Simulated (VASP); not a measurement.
# A VASP study of Te2Pt (Moncheite) (LDA): structure first, properties next, part 5 of 5

Aim: relax Te2Pt (Moncheite) with LDA, compute its properties on that cell and hold them against experiment. The start is a cell from a database of measured crystal structures.

VASP 6.6.1, plane waves and PAW; the level of theory is named at each step.

Still holding for the runs below: The k-mesh is coarse for a metal.

So far. Step 7 (Zone-centre phonons (LDA)): The three acoustic modes come out at zero, and all others are real. By the characters of their eigenvectors the optical modes sort into (cm⁻¹) Raman active: Eg 108, A1g 155; infrared active: A2u 164, Eu 174. With a centre of inversion no mode is active in both. Step 8 (Core-level energies (LDA)): Atoms of one element give levels within 0.1 eV of each other. The relaxed cell has a = 4.017, c = 5.122 Å (conventional setting).

The database entry behind the starting cell differs from later determinations by our own check (about 0.4 % short, ideal inner coordinate), so it need not match the best structure at ambient conditions.

## Step 9: Bands along the symmetry lines (LDA + SOC)

This step: LDA, spin-orbit coupling; plane waves and PAW (Te, Pt) (VASP 6.6.1).

The mesh alone shows little of the dispersion and can miss band extrema, so KPOINTS_OPT adds a path through the symmetry points after the self-consistent cycle. Spin-orbit coupling needs spinors and the noncollinear program, where each band holds one electron.

File INCAR:

```
SYSTEM = Te2Pt
PREC = Accurate
ENCUT = 400
EDIFF = 1E-06
NELM = 100
ISMEAR = 0
SIGMA = 0.05
LREAL = .FALSE.
ALGO = Normal
GGA = CA
LNONCOLLINEAR = .TRUE.
MAGMOM = 0 0 0 0 0 0 0 0 0
NBANDS = 34
GGA_COMPAT = .FALSE.
LASPH = .TRUE.
LSORBIT = .TRUE.
LMAXMIX = 4
LORBIT = 11
LWAVE = .FALSE.
LCHARG = .FALSE.
KPAR = 2
```

File POSCAR:

```
Te2Pt
1.0
    4.0172852372      0.0000000000      0.0000000000
   -2.0086426186      3.4790710697      0.0000000000
    0.0000000000      0.0000000000      5.1216661010
Te Pt
2 1
Direct
    0.3333333333      0.6666666667      0.2623624959
    0.6666666667      0.3333333333      0.7376375041
    0.0000000000      0.0000000000      0.0000000000
```

File KPOINTS:

```
Automatic mesh
0
Gamma
5 5 3
0 0 0
```

File KPOINTS_OPT:

```
Line mode
16
Line-mode
Reciprocal
  0.00000000   0.00000000   0.00000000 GAMMA
  0.50000000   0.00000000   0.00000000 M

  0.50000000   0.00000000   0.00000000 M
  0.33333333   0.33333333   0.00000000 K

  0.33333333   0.33333333   0.00000000 K
  0.00000000   0.00000000   0.00000000 GAMMA

  0.00000000   0.00000000   0.00000000 GAMMA
  0.00000000   0.00000000   0.50000000 A

  0.00000000   0.00000000   0.50000000 A
  0.50000000   0.00000000   0.50000000 L

  0.50000000   0.00000000   0.50000000 L
  0.33333333   0.33333333   0.50000000 H

  0.33333333   0.33333333   0.50000000 H
  0.00000000   0.00000000   0.50000000 A

  0.50000000   0.00000000   0.50000000 L
  0.50000000   0.00000000   0.00000000 M

  0.33333333   0.33333333   0.00000000 K
  0.33333333   0.33333333   0.50000000 H
```

PAW data sets: Te and Pt (LDA family, release 64).

Command:

```console
$ mpirun -np 2 vasp_ncl
```

The log of the run:

```text
[... set-up lines as in an earlier step ...]
 entering main loop
       N       E                     dE             d eps       ncg     rms          rms(c)
DAV:   1     0.940087603299E+02    0.94009E+02   -0.78861E+03   840   0.900E+02
DAV:   2    -0.118932319980E+02   -0.10590E+03   -0.10002E+03   982   0.190E+02
DAV:   3    -0.173203616501E+02   -0.54271E+01   -0.53437E+01   956   0.423E+01
DAV:   4    -0.174038419547E+02   -0.83480E-01   -0.83428E-01   964   0.602E+00
DAV:   5    -0.174061074247E+02   -0.22655E-02   -0.22653E-02   974   0.966E-01    0.154E+01
DAV:   6    -0.170748432195E+02    0.33126E+00   -0.18764E+00   854   0.132E+01    0.103E+01
DAV:   7    -0.169616134742E+02    0.11323E+00   -0.42449E-01   854   0.706E+00    0.488E+00
DAV:   8    -0.169329906622E+02    0.28623E-01   -0.55611E-02   920   0.167E+00    0.139E+00
DAV:   9    -0.169281280272E+02    0.48626E-02   -0.11426E-02   856   0.105E+00    0.541E-01
DAV:  10    -0.169281383352E+02   -0.10308E-04   -0.15196E-03   950   0.233E-01    0.184E-01
DAV:  11    -0.169280978041E+02    0.40531E-04   -0.14249E-04   876   0.859E-02    0.644E-02
DAV:  12    -0.169280908704E+02    0.69337E-05   -0.47885E-05   940   0.514E-02    0.391E-02
DAV:  13    -0.169280891055E+02    0.17650E-05   -0.20687E-06   852   0.979E-03    0.137E-02
DAV:  14    -0.169280892874E+02   -0.18193E-06   -0.48934E-07   488   0.437E-03
   1 F= -.16928089E+02 E0= -.16926813E+02  d E =-.255331E-02  mag=    -0.0000     0.0000     0.0000
 Start KPOINTS_OPT (optional k-point list driver)
k-point batch [1-12\144]
       N       E                     dE             ncg
DAV:   1     0.234766834659E+04    0.66580E+03      816
DAV:   2     0.103688912240E+04   -0.13108E+04     1004
DAV:   3     0.966523097025E+03   -0.70366E+02      986
DAV:   4     0.965299256908E+03   -0.12238E+01      968
DAV:   5     0.965272753170E+03   -0.26504E-01      960
DAV:   6     0.965271724848E+03   -0.10283E-02     1020
DAV:   7     0.965271706936E+03   -0.17913E-04      974
DAV:   8     0.965271706191E+03   -0.74449E-06      706
[...]
k-point batch [133-144\144]
       N       E                     dE             ncg
DAV:   1     0.213192625745E+04   -0.57325E+04      824
DAV:   2     0.896734527960E+03   -0.12352E+04      994
DAV:   3     0.843002207220E+03   -0.53732E+02      974
DAV:   4     0.842171464479E+03   -0.83074E+00     1006
DAV:   5     0.842152206981E+03   -0.19257E-01     1000
DAV:   6     0.842151453144E+03   -0.75384E-03     1040
DAV:   7     0.842151419184E+03   -0.33960E-04      992
DAV:   8     0.842151417562E+03   -0.16213E-05      830
DAV:   9     0.842151417483E+03   -0.79711E-07      694
```

It took 4.9 min on 2 MPI ranks of AMD EPYC 7R43, shared host; peak memory 0.47 GiB.

OUTCAR, selected parts (step 9):

```text
   k-points           NKPTS =     12   k-points in BZ     NKDIM =     12   number of bands    NBANDS=     34

   NELECT =      22.0000    total number of electrons

 E-fermi :   8.8536

 k-point     1 :       0.0000    0.0000    0.0000
  band No.  band energies     occupation
    ...
     16       6.3609      1.00000
     17       7.8491      1.00000
     18       7.8491      1.00000
     19       8.8511      0.52742
     20       8.8511      0.52742
     21       9.7962      0.00000
     22       9.7962      0.00000
     23       9.9175      0.00000
     24       9.9175      0.00000
     25      10.6525      0.00000
    ...

  Total        0.1605880      0.1605880      0.1887164      0.0000000      0.0000000     -0.0000000
  in kB        3.5943174      3.5943174      4.2238929      0.0000000      0.0000000     -0.0000000
  external PRESSURE =       3.8041759 kB  Pullay stress =       0.0000000 kB

 POSITION                                       TOTAL-FORCE (eV/Angst)
 -----------------------------------------------------------------------------------
     -0.00000      2.31938      1.34373        -0.000000      0.000000      0.018237
      2.00864      1.15969      3.77793         0.000000      0.000000     -0.018237
      0.00000      0.00000      0.00000         0.000000      0.000000      0.000000
 -----------------------------------------------------------------------------------
    total drift:                                0.000000     -0.000000     -0.000000

  FREE ENERGIE OF THE ION-ELECTRON SYSTEM (eV)
  ---------------------------------------------------
  free  energy   TOTEN  =       -16.9280892874 eV

  energy  without entropy=      -16.9255359790  energy(sigma->0) =      -16.92681263

 Spin-Orbit-Coupling matrix elements
 Ion:    1  E_soc:     -0.2048796
 Ion:    2  E_soc:     -0.2048796
 Ion:    3  E_soc:     -0.6842467

 magnetization (x)
# of ion       s       p       d       tot
------------------------------------------
    1        0.000   0.000   0.000   0.000
    2        0.000   0.000   0.000   0.000
    3       -0.000   0.000   0.000   0.000
--------------------------------------------------
tot         -0.000   0.000   0.000   0.000

 magnetization (y)
# of ion       s       p       d       tot
------------------------------------------
    1        0.000   0.000  -0.000   0.000
    2        0.000   0.000  -0.000   0.000
    3        0.000   0.000  -0.000  -0.000
--------------------------------------------------
tot          0.000   0.000  -0.000   0.000

 magnetization (z)
# of ion       s       p       d       tot
------------------------------------------
    1        0.000   0.000   0.000   0.000
    2        0.000   0.000   0.000   0.000
    3       -0.000  -0.000   0.000   0.000
--------------------------------------------------
tot         -0.000  -0.000   0.000   0.000

[... 6 parts as in an earlier step ...]

[... 10 further parts left out ...]
```

Numbers from this step:

```yaml
bands: 34
irreducible_k_points: 12
free_energy_toten: -16.93 eV
energy_at_zero_smearing: -16.93 eV
fermi_energy: 8.854 eV
pressure: 0.3804 GPa
```

On-site spin-orbit energy by atom:

| atom | on-site spin-orbit energy (eV) |
| --- | --- |
| Te1 | -0.205 |
| Te2 | -0.205 |
| Pt3 | -0.684 |

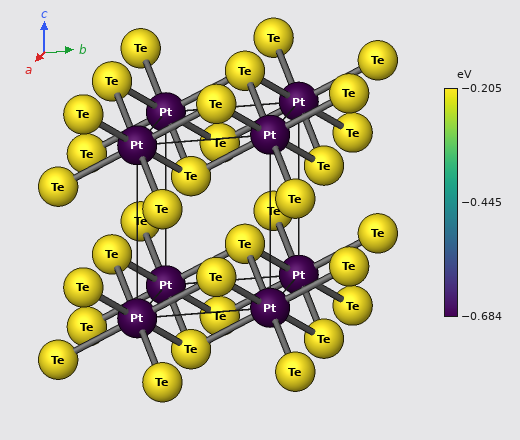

Atoms coloured by on-site spin-orbit energy. Some periodic images of atoms are drawn too.

The electronic bands at the labelled points (eV, zero at the Fermi level; # counts the bands kept):

| point | #15 | #16 | #17 | #18 | #19 | #20 | #21 | #22 |
| --- | --- | --- | --- | --- | --- | --- | --- | --- |
| Γ | 0.00 | 0.00 | 0.94 | 0.94 | 1.06 | 1.06 | 1.80 | 1.80 |
| M | -3.16 | -3.16 | -2.67 | -2.67 | 0.22 | 0.22 | 2.72 | 2.72 |
| K | -1.84 | -1.84 | -1.68 | -1.68 | -0.13 | -0.13 | -0.05 | -0.05 |
| Γ | 0.00 | 0.00 | 0.94 | 0.94 | 1.06 | 1.06 | 1.80 | 1.80 |
| A | -1.24 | -1.24 | -0.82 | -0.82 | 2.23 | 2.23 | 2.49 | 2.49 |
| L | -2.43 | -2.43 | -0.57 | -0.57 | 0.42 | 0.42 | 1.49 | 1.49 |
| H | -2.60 | -2.60 | -2.43 | -2.43 | 2.55 | 2.55 | 2.82 | 2.82 |
| A | -1.24 | -1.24 | -0.82 | -0.82 | 2.23 | 2.23 | 2.49 | 2.49 |
| jump to L | -2.43 | -2.43 | -0.57 | -0.57 | 0.42 | 0.42 | 1.49 | 1.49 |
| M | -3.16 | -3.16 | -2.67 | -2.67 | 0.22 | 0.22 | 2.72 | 2.72 |
| jump to K | -1.84 | -1.84 | -1.68 | -1.68 | -0.13 | -0.13 | -0.05 | -0.05 |
| H | -2.60 | -2.60 | -2.43 | -2.43 | 2.55 | 2.55 | 2.82 | 2.82 |

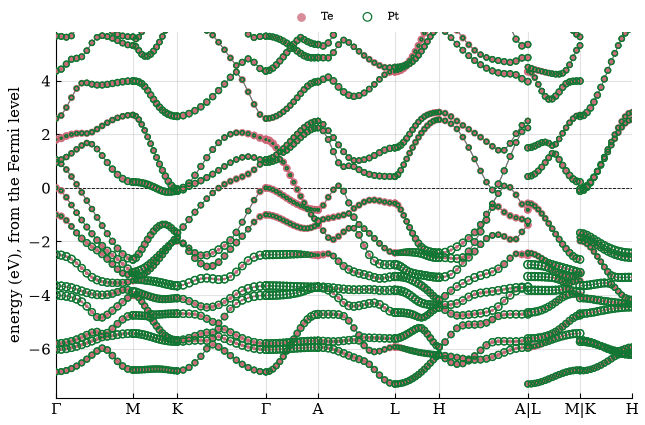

Electronic bands along the path; dots are coloured as in the legend, and their area grows with the weight.

At these settings, which differ from those of the relaxation, the cell is under a pressure of 0.4 GPa.

## Step 10: Results

| Quantity | Value |
| --- | --- |
| relaxed volume | 23.86 Å³/atom |
| relaxed conventional cell a, b, c | 4.017, 4.017, 5.122 Å; angles 90.0, 90.0, 120.0° |
| space group after relaxing, within 0.02 Å | P-3m1 (No. 164) |
| band gap | none, a metal |
| DOS at the Fermi level | 1.05 states/eV/cell |
| highest zone-centre mode | 174 cm⁻¹ |
| shallowest level of the frozen cores | Te1 4d, 37.4 eV deep |
| band gap (LDA + SOC) | none, a metal |

**Reading.** With LDA, Te2Pt (Moncheite) relaxes to 23.86 Å³/atom in space group P-3m1 (held by the symmetry of the run) and comes out as a metal. Against the listed cell the volume lies -1.2 % (a +0.2 %, c -1.5 %). Bands along the symmetry lines (LDA): Of the bands kept, 3 cross the Fermi level on this path. Zone-centre phonons (LDA): The highest mode in this list at Γ, 173.8 cm⁻¹, has its largest share on Pt (57 % of the kinetic energy). Bands along the symmetry lines (LDA + SOC): Of the bands kept, 6 cross the Fermi level on this path (spinor bands, one electron each). The k-sampling is coarse for a metal, so the Fermi level, pressures and the shape of the cell carry errors. Modes at Γ alone can't show that the crystal is stable at other wave vectors. No search among competing phases was made, and a listed structure need not be the one stable at ambient conditions. All values are for a static lattice at zero temperature.

Comparison with the measured values:

| quantity | measured | LDA |
| --- | --- | --- |
| lattice constant a (Å) | 4.0257 | 4.017 (-0.2 %) |
| lattice constant c (Å) | 5.2235 | 5.122 (-1.9 %) |
| Raman mode, Eg (cm⁻¹) | 110 | 108 (-1.5 %) |
| Raman mode, A1g (cm⁻¹) | 157 | 155 (-1.2 %) |

Measured values from arxiv:1807.08227 (2018) and arxiv:1607.03643 (2016).

Verdict: The lattice constant a is off by -0.2 %: good agreement. The lattice constant c is off by -1.9 %: fair agreement. The Raman mode is off by -1.5 %: good agreement. The Raman mode is off by -1.2 %: good agreement. The grades are ours: good and fair within 0.7 and 1.5 % for the lattice constant a, 0.8 and 2 % for the lattice constant c and 3 and 7 % for the Raman mode. For lattice constants and Raman mode the calculation has a static lattice, without zero-point motion or thermal expansion (measured at up to 300 K).

[Lines on the potential files, build, host, timing and source positions are cut from VASP's logs without a mark.]

[Logs are printed without paths, hosts, clocks, repeated set-up lines and the standing remarks that a program may print on its own settings, such as how far it seeks lower states.]

[Hosts, paths, dates, database ids (printed as entryN), source tags and the programs' standing remarks are cut or masked in the printed files.]

[A measured line is paired with the nearest computed mode of its activity, which favours agreement.]

[In band tables of VASP the shares of atoms and orbitals are scaled to a sum of 1 inside the atoms' spheres.]
